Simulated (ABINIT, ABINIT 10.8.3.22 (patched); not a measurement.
## Ba2H3I (P-3m1): one start, several treatments of the self-energy

How much does the gap of Ba2H3I (P-3m1) depend on the approximation to the self-energy?

Calculated with ABINIT 10.8.3.22 (patched build); LDA and many-body steps on it, plane waves.

## (1) Starting point

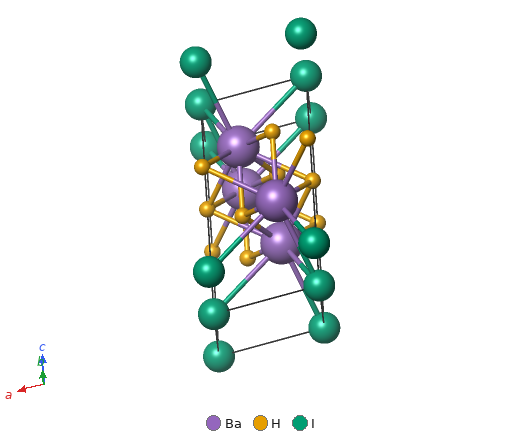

The cell as given, from a free direction (barium purple, hydrogen orange, iodine teal). 1×2×1 cells are drawn. Bonds to atoms that aren't drawn are left out. Some periodic images of atoms are drawn too.

The cell and positions are those that the Materials Project relaxed with its own functionals (PBE, PBE+U or r2SCAN), kept fixed. Spin-orbit coupling is left out unless a step names it.

## (2) Empty states on the mesh, 3×3×1 mesh, 136 bands

This step: ABINIT 10.8.3.22 (patched build); DFT, LDA, plane waves, norm-conserving pseudopotentials.

The sums over transitions need many empty states on a uniform mesh; this step solves for them.

Contents of run.abi:

```
acell 3*1.0 Angstrom
rprim 
  4.536403231722 0.000000000020 0.000000000000
  -2.268201615878 3.928640440471 0.000000000000
  0.000000000000 0.000000000000 8.119554120000
ntypat 3
znucl 56 1 53
natom 6
typat 1 1 2 2 2 3
xred 
  0.666666666667 0.333333333333 0.684719380000
  0.333333333333 0.666666666667 0.315280620000
  0.666666666667 0.333333333333 0.356100520000
  0.333333333333 0.666666666667 0.643899480000
  0.000000000000 0.000000000000 0.500000000000
  0.000000000000 0.000000000000 0.000000000000
pp_dirpath "pseudos"
pseudos "Ba.upf, H.upf, I.upf"
ecut 31
ngkpt 3 3 1
nshiftk 1
shiftk 0 0 0
kptopt 1
chksymbreak 0
iscf -2
irdden 1
istwfk *1
nband 136
nbdbuf 12
tolwfr 1e-09
nstep 60
prtvol 0
indata_prefix "in"
outdata_prefix "out"
tmpdata_prefix "tmp"
```

Launch:

```
abinit run.abi > log
```

Numbers of over 12 decimals in the logs are rounded to 6 here.

The log of the run:

```text
.Version 10.8.3.22 of ABINIT. v10.8.2 released Aug 2026.

 Symmetries : space group P-3 m 1 (#164); Bravais hP (primitive hexag.)
[... echo of the input left out ...]
== DATASET  1 ==================================================================
-   mpi_nproc: 1, omp_nthreads: -1 (-1 if OMP is not activated)

--- !DatasetInfo
iteration_state: {dtset: 1, }
dimensions: {natom: 6, nkpt: 3, mband: 136, nsppol: 1, nspinor: 1, nspden: 1, mpw: 8061, }
cutoff_energies: {ecut:  31.0, pawecutdg:  -1.0, }
[...]
1.56247    1.57665    1.58090    1.59016    1.61974    1.61974    1.63605    1.63605
   1.63635    1.65489    1.69497    1.71604    1.71609    1.73958    1.74208    1.75008
 prteigrs : prtvol=0 or 1, do not print more k-points.

== END DATASET(S) ==============================================================
================================================================================

 -outvars: echo values of variables after computation  --------
            nband         136
             nkpt           3
          spgroup         164
 [... the other variables as echoed above ...]

 Calculation completed.
```

Elapsed: 1.9 min, on 1 MPI rank of Arm Neoverse V1, shared host; peak memory 0.13 GiB.

Numbers from this step:

```yaml
gap: 2.309 eV
k_of_the_valence_top: 0, 0, 0
k_of_the_conduction_bottom: 0.3333, 0.3333, 0
least_direct_gap: 2.472 eV
k_points_computed: 3
lowest_point_of_the_top_converged_band_above_the_valence_top: 39.38 eV
```

On this mesh the gap is 2.309 eV.

The density comes from a self-consistent run that is not shown.

## (3) Screening, 3×3×1 mesh, 124 bands, screening to 122.5 eV

The RPA dielectric matrix is built and inverted for each q.

This step: RPA screening on LDA, plane waves, norm-conserving pseudopotentials.

Edit run.abi of step 2 so:

```diff
@@ -24,10 +24,11 @@
 chksymbreak 0
-iscf -2
-irdden 1
 istwfk *1
-nband 136
-nbdbuf 12
-tolwfr 1e-09
-nstep 60
-prtvol 0
+occopt 1
+irdwfk 1
+optdriver 3
+nband 124
+ecuteps 4.5
+inclvkb 2
+awtr 1
+symchi 1
 indata_prefix "in"
```

Launch:

```
abinit run.abi > log
```

The log of the run:

```text
.Version 10.8.3.22 of ABINIT. v10.8.2 released Aug 2026.

 Symmetries : space group P-3 m 1 (#164); Bravais hP (primitive hexag.)
[... echo of the input left out ...]
== DATASET  1 ==================================================================
-   mpi_nproc: 1, omp_nthreads: -1 (-1 if OMP is not activated)

--- !DatasetInfo
iteration_state: {dtset: 1, }
dimensions: {natom: 6, nkpt: 3, mband: 124, nsppol: 1, nspinor: 1, nspden: 1, mpw: 8061, }
cutoff_energies: {ecut:  31.0, pawecutdg:  -1.0, }
electrons: {nelect:   3.00000000E+01, charge:   0.00000000E+00, occopt:   1.00000000E+00, tsmear:   1.00000000E-02, }

 SCREENING: Calculation of the susceptibility and dielectric matrices

 Based on a program developped by R.W. Godby, V. Olevano, G. Onida, and L. Reining.
 Incorporated in ABINIT by V. Olevano, G.-M. Rignanese, and M. Torrent.
.Using double precision arithmetic ; gwpc =  8

[... cell and pseudopotentials left out ...]
--------------------------------------------------------------------------------

 ==== K-mesh for the wavefunctions ====
 Number of points in the irreducible wedge :     3
[... list of points left out ...]
 Together with 12 symmetry operations and time-reversal symmetry
 yields     9 points in the full Brillouin Zone.

 ==== Q-mesh for the screening function ====
 Number of points in the irreducible wedge :     3
[... list of points left out ...]
 Together with 12 symmetry operations and time-reversal symmetry
 yields     9 points in the full Brillouin Zone.

 setmesh: FFT mesh size selected  =    25x   25x   54
          total number of points  =        33750

 vcoul_init : cutoff-mode = AUXILIARY_FUNCTION
 q-points for optical limit:   1
     1)      0.000010    0.000020    0.000030

- screening: taking advantage of time-reversal symmetry
- Maximum band index for partially occupied states nbvw = 15
- Remaining bands to be divided among processors   nbcw = 109
- Number of bands treated by each node ~109

 Number of electrons calculated from density =   30.0000; Expected =   30.0000
 average of density, n =  0.030721
 r_s =    1.9807
 omega_plasma =   16.9073 [eV]

 calculating chi0 at frequencies [eV] :
  1    0.000000E+00    0.000000E+00
  2    0.000000E+00    1.690732E+01

--------------------------------------------------------------------------------
  q-point number  1        q = ( 0.000000, 0.000000, 0.000000) [r.l.u.]
--------------------------------------------------------------------------------
[... chi0 elements left out ...]
 For q-point:  0.000010 0.000020 0.000030
  dielectric constant =   4.9531
  dielectric constant without local fields =   5.6632

  Average fulfillment of the sum rule on Im[epsilon] for q-point    1 :     86.83  [%]
[... wings left out ...]
  q-point number  2        q = ( 0.333333, 0.000000, 0.000000) [r.l.u.]
--------------------------------------------------------------------------------
[... chi0 elements left out ...]
  Average fulfillment of the sum rule on Im[epsilon] for q-point    2 :     91.09  [%]

 [... 1 further q-points ...]
```

The job ended after 47 s (1 MPI rank; peak memory 0.35 GiB).

Numbers from this step:

* ε∞ with local fields, on this mesh, along the program's q direction: 4.953
* the same without local fields: 5.663
* plasma frequency: 16.91 eV
* plane waves in the screening matrix: 429

Local fields lower ε∞ by 13 %. On a Γ-centred mesh this coarse the value itself is usually too large, while a short band sum pulls it down.

## (4) G0W0, Godby-Needs plasmon pole

The self-energy is evaluated for the states that the input lists, and the levels follow from it, in one-shot runs by the linearised quasiparticle equation.

This step: G0W0 on LDA, plane waves, norm-conserving pseudopotentials.

Edit run.abi of step 3 so:

```diff
@@ -27,8 +27,17 @@
 irdwfk 1
-optdriver 3
+optdriver 4
 nband 124
+gwcalctyp 0
+ecutsigx 31
+symsigma 1
+nkptgw 2
+kptgw 
+  0.0000000000 0.0000000000 0.0000000000
+  0.3333333333 0.3333333333 0.0000000000
+bdgw 
+  14 18
+  14 17
 ecuteps 4.5
-inclvkb 2
-awtr 1
-symchi 1
+irdscr 1
+ppmodel 1
 indata_prefix "in"
```

Launch:

```
abinit run.abi > log
```

The log of the run:

```text
.Version 10.8.3.22 of ABINIT. v10.8.2 released Aug 2026.

 Symmetries : space group P-3 m 1 (#164); Bravais hP (primitive hexag.)
[... echo of the input left out ...]
== DATASET  1 ==================================================================
-   mpi_nproc: 1, omp_nthreads: -1 (-1 if OMP is not activated)

--- !DatasetInfo
iteration_state: {dtset: 1, }
dimensions: {natom: 6, nkpt: 3, mband: 124, nsppol: 1, nspinor: 1, nspden: 1, mpw: 8061, }
cutoff_energies: {ecut:  31.0, pawecutdg:  -1.0, }
electrons: {nelect:   3.00000000E+01, charge:   0.00000000E+00, occopt:   1.00000000E+00, tsmear:   1.00000000E-02, }

 SIGMA: Calculation of the GW corrections

 Based on a program developped by R.W. Godby, V. Olevano, G. Onida, and L. Reining.
 Incorporated in ABINIT by V. Olevano, G.-M. Rignanese, and M. Torrent.
.Using double precision arithmetic ; gwpc =  8

[... cell and pseudopotentials left out ...]
--------------------------------------------------------------------------------

 ==== K-mesh for the wavefunctions ====
 Number of points in the irreducible wedge :     3
[... list of points left out ...]
 Together with 12 symmetry operations and time-reversal symmetry
 yields     9 points in the full Brillouin Zone.

 ==== Q-mesh for screening function ====
 Number of points in the irreducible wedge :     3
[... list of points left out ...]
 Together with 12 symmetry operations and time-reversal symmetry
 yields     9 points in the full Brillouin Zone.

 vcoul_init : cutoff-mode = AUXILIARY_FUNCTION
 q-points for optical limit:   1
     1)      0.000010    0.000020    0.000030
 setmesh: FFT mesh size selected  =    40x   40x   80
          total number of points  =       128000

 Number of electrons calculated from density =   30.0000; Expected =   30.0000
 average of density, n =  0.030721
 r_s =    1.9807
 omega_plasma =   16.9073 [eV]

 === KS Band Gaps ===
  >>>> For spin  1
   Minimum direct gap =   2.4719 [eV], located at k-point      :   0.0000  0.0000  0.0000
   Fundamental gap    =   2.3089 [eV], Top of valence bands at :   0.0000  0.0000  0.0000
                                       Bottom of conduction at :   0.3333  0.3333  0.0000
 SIGMA fundamental parameters:
 PLASMON POLE MODEL  1
 number of plane-waves for SigmaX                 8055
 number of plane-waves for SigmaC and W            429
 number of plane-waves for wavefunctions          8055
 number of bands                                   124
 number of independent spin polarizations            1
 number of spinorial components                      1
 number of k-points in IBZ                           3
 number of q-points in IBZ                           3
 number of symmetry operations                      12
 number of k-points in BZ                            9
 number of q-points in BZ                            9
 number of frequencies for dSigma/dE                 9
 frequency step for dSigma/dE [eV]                0.25
 number of omega for Sigma on real axis              0
 max omega for Sigma on real axis  [eV]           0.00
 zcut for avoiding poles [eV]                     0.10

 EPSILON^-1 parameters (SCR file):
 dimension of the eps^-1 matrix on file            429
 dimension of the eps^-1 matrix used               429
 number of plane-waves for wavefunctions          8055
 number of bands                                   124
 number of q-points in IBZ                           3
 number of frequencies                               2
 number of real frequencies                          1
 number of imag frequencies                          1

 matrix elements of self-energy operator (all in [eV])

 Perturbative Calculation

--- !SelfEnergy_ee
iteration_state: {dtset: 1, }
kpoint     : [   0.000,    0.000,    0.000, ]
spin       : 1
KS_gap     :    2.472
QP_gap     :    4.007
Delta_QP_KS:    1.535
data: !SigmaeeData |
     Band     E0 <VxcDFT>   SigX SigC(E0)      Z dSigC/dE  Sig(E)    E-E0       E
       14   1.709 -10.744 -13.929   2.231   0.772  -0.295 -11.481  -0.737   0.972
       15   3.886 -10.469 -13.064   1.705   0.775  -0.291 -11.159  -0.689   3.197
       16   6.358  -8.401  -3.923  -3.447   0.819  -0.221  -7.556   0.845   7.204
       17   6.437  -9.533  -4.745  -3.527   0.813  -0.231  -8.509   1.025   7.461
       18   6.437  -9.533  -4.745  -3.527   0.813  -0.231  -8.509   1.025   7.461

--- !SelfEnergy_ee
iteration_state: {dtset: 1, }
kpoint     : [   0.333,    0.333,    0.000, ]
spin       : 1
KS_gap     :    4.127
QP_gap     :    5.807
Delta_QP_KS:    1.680
data: !SigmaeeData |
     Band     E0 <VxcDFT>   SigX SigC(E0)      Z dSigC/dE  Sig(E)    E-E0       E
       14   2.068 -10.852 -14.136   2.302   0.771  -0.297 -11.609  -0.757   1.311
       15   2.068 -10.852 -14.136   2.302   0.771  -0.297 -11.609  -0.757   1.311
       16   6.195  -8.824  -4.202  -3.489   0.815  -0.227  -7.901   0.923   7.118
       17   6.195  -8.824  -4.202  -3.489   0.815  -0.227  -7.901   0.923   7.118

== END DATASET(S) ==============================================================
================================================================================

 -outvars: echo values of variables after computation  --------
           etotal      0.0000000000E+00
            nband         124
             nkpt           3
          spgroup         164
 [... the other variables as echoed above ...]

 Calculation completed.
```

Wall time 38 s (1 MPI rank); peak memory 0.35 GiB.

This step gave:

| Item | Value |
| --- | --- |
| G0W0 gap on the points computed | 3.921 eV |
| starting gap on the mesh | 2.309 eV |
| k of the valence top | 0, 0, 0 |
| k of the conduction bottom | 0.3333, 0.3333, 0 |
| Z at the valence top | 0.775 |
| Z at the conduction bottom | 0.815 |
| least direct G0W0 gap on the computed points | 4.007 eV |

The gap on the mesh goes from 2.31 eV to 3.92 eV, a correction of +1.61 eV.

## (5) G0W0, Hybertsen-Louie plasmon pole

Edit run.abi of step 4 so:

```diff
@@ -41,3 +41,3 @@
 irdscr 1
-ppmodel 1
+ppmodel 2
 indata_prefix "in"
```

Launch:

```
abinit run.abi > log
```

The log of the run:

```text
.Version 10.8.3.22 of ABINIT. v10.8.2 released Aug 2026.

 Symmetries : space group P-3 m 1 (#164); Bravais hP (primitive hexag.)
[... echo of the input left out ...]
== DATASET  1 ==================================================================
-   mpi_nproc: 1, omp_nthreads: -1 (-1 if OMP is not activated)

--- !DatasetInfo
iteration_state: {dtset: 1, }
dimensions: {natom: 6, nkpt: 3, mband: 124, nsppol: 1, nspinor: 1, nspden: 1, mpw: 8061, }
cutoff_energies: {ecut:  31.0, pawecutdg:  -1.0, }
electrons: {nelect:   3.00000000E+01, charge:   0.00000000E+00, occopt:   1.00000000E+00, tsmear:   1.00000000E-02, }

 SIGMA: Calculation of the GW corrections

 Based on a program developped by R.W. Godby, V. Olevano, G. Onida, and L. Reining.
 Incorporated in ABINIT by V. Olevano, G.-M. Rignanese, and M. Torrent.
.Using double precision arithmetic ; gwpc =  8

[... cell and pseudopotentials left out ...]
--------------------------------------------------------------------------------

 ==== K-mesh for the wavefunctions ====
 Number of points in the irreducible wedge :     3
[... list of points left out ...]
 Together with 12 symmetry operations and time-reversal symmetry
 yields     9 points in the full Brillouin Zone.

 ==== Q-mesh for screening function ====
 Number of points in the irreducible wedge :     3
[... list of points left out ...]
 Together with 12 symmetry operations and time-reversal symmetry
 yields     9 points in the full Brillouin Zone.

 vcoul_init : cutoff-mode = AUXILIARY_FUNCTION
 q-points for optical limit:   1
     1)      0.000010    0.000020    0.000030
 setmesh: FFT mesh size selected  =    40x   40x   80
          total number of points  =       128000

 Number of electrons calculated from density =   30.0000; Expected =   30.0000
[...]
number of omega for Sigma on real axis              0
 max omega for Sigma on real axis  [eV]           0.00
 zcut for avoiding poles [eV]                     0.10

 EPSILON^-1 parameters (SCR file):
 dimension of the eps^-1 matrix on file            429
 dimension of the eps^-1 matrix used               429
 number of plane-waves for wavefunctions          8055
 number of bands                                   124
 number of q-points in IBZ                           3
 number of frequencies                               2
 number of real frequencies                          1
 number of imag frequencies                          1

 matrix elements of self-energy operator (all in [eV])

 Perturbative Calculation

--- !SelfEnergy_ee
iteration_state: {dtset: 1, }
kpoint     : [   0.000,    0.000,    0.000, ]
spin       : 1
KS_gap     :    2.472
QP_gap     :    4.083
Delta_QP_KS:    1.611
data: !SigmaeeData |
     Band     E0 <VxcDFT>   SigX SigC(E0)      Z dSigC/dE  Sig(E)    E-E0       E
       14   1.709 -10.744 -13.929   1.970   0.809  -0.236 -11.726  -0.982   0.727
       15   3.886 -10.469 -13.064   1.478   0.809  -0.237 -11.373  -0.903   2.983
       16   6.358  -8.401  -3.923  -3.636   0.840  -0.190  -7.694   0.707   7.066
[...]
--- !SelfEnergy_ee
iteration_state: {dtset: 1, }
kpoint     : [   0.333,    0.333,    0.000, ]
spin       : 1
KS_gap     :    4.127
QP_gap     :    5.945
Delta_QP_KS:    1.818
data: !SigmaeeData |
     Band     E0 <VxcDFT>   SigX SigC(E0)      Z dSigC/dE  Sig(E)    E-E0       E
[...]
16   6.195  -8.824  -4.202  -3.654   0.839  -0.192  -8.012   0.812   7.007
       17   6.195  -8.824  -4.202  -3.654   0.839  -0.192  -8.012   0.812   7.007

== END DATASET(S) ==============================================================
================================================================================

 -outvars: echo values of variables after computation  --------
           etotal      0.0000000000E+00
            nband         124
             nkpt           3
          spgroup         164
 [... the other variables as echoed above ...]

 Calculation completed.
```

The job ended after 36 s (1 MPI rank; peak memory 0.35 GiB).

Numbers from this step:

```yaml
g0w0_gap_on_the_points_computed: 4.024 eV
starting_gap_on_the_mesh: 2.309 eV
k_of_the_valence_top: 0, 0, 0
k_of_the_conduction_bottom: 0.3333, 0.3333, 0
z_at_the_valence_top: 0.809
z_at_the_conduction_bottom: 0.839
least_direct_g0w0_gap_on_the_computed_points: 4.083 eV
```

Against G0W0 in ABINIT (3×3×1 mesh, 124 bands, screening to 122.5 eV, Godby-Needs plasmon pole), the gap moves by +0.103 eV.

## (6) G0W0, von der Linden-Horsch plasmon pole

Edit run.abi of step 5 so:

```diff
@@ -41,3 +41,3 @@
 irdscr 1
-ppmodel 2
+ppmodel 3
 indata_prefix "in"
```

Launch:

```
abinit run.abi > log
```

The log of the run:

```text
.Version 10.8.3.22 of ABINIT. v10.8.2 released Aug 2026.

 Symmetries : space group P-3 m 1 (#164); Bravais hP (primitive hexag.)
[... echo of the input left out ...]
== DATASET  1 ==================================================================
-   mpi_nproc: 1, omp_nthreads: -1 (-1 if OMP is not activated)

--- !DatasetInfo
iteration_state: {dtset: 1, }
dimensions: {natom: 6, nkpt: 3, mband: 124, nsppol: 1, nspinor: 1, nspden: 1, mpw: 8061, }
cutoff_energies: {ecut:  31.0, pawecutdg:  -1.0, }
[...]
Band     E0 <VxcDFT>   SigX SigC(E0)      Z dSigC/dE  Sig(E)    E-E0       E
[...]
16   6.195  -8.824  -4.202  -3.722   0.848  -0.180  -8.061   0.763   6.958
       17   6.195  -8.824  -4.202  -3.722   0.848  -0.180  -8.061   0.763   6.958

== END DATASET(S) ==============================================================
================================================================================

 -outvars: echo values of variables after computation  --------
           etotal      0.0000000000E+00
            nband         124
             nkpt           3
          spgroup         164
 [... the other variables as echoed above ...]

 Calculation completed.
```

Wall time 13 s (1 MPI rank); peak memory 0.34 GiB.

Numbers from this step:

```
G0W0 gap on the points computed              : 4.014 eV
starting gap on the mesh                     : 2.309 eV
k of the valence top                         : 0, 0, 0
k of the conduction bottom                   : 0.3333, 0.3333, 0
least direct G0W0 gap on the computed points : 4.117 eV
```

Against G0W0 in ABINIT (3×3×1 mesh, 124 bands, screening to 122.5 eV, Godby-Needs plasmon pole), the gap moves by +0.093 eV.

(Part 1 of 3 ends here.)

[Paths, hosts, dates, memory and timing lines, banners, echoed tables and standing remarks are left out of the program output.]

[Logs are printed without paths, hosts, clocks, repeated set-up lines and the standing remarks that a program may print on its own settings, such as how far it seeks lower states.]

[Runs of the session that timed out or met a known fault of the program may be left out.]

[Hosts, paths, dates, database ids (printed as entryN), source tags and the programs' standing remarks are cut or masked in the printed files.]

[G0W0 gaps are taken among the corrected bands and points alone; a level outside them can change the order at an edge.]

[Where the unnamed code stands beside ABINIT at settings called matched, ABINIT's density can come from a denser mesh and the files from another edition; pairs whose starting gaps differed by over 0.03 eV were left out, so agreement reads better than it is.]
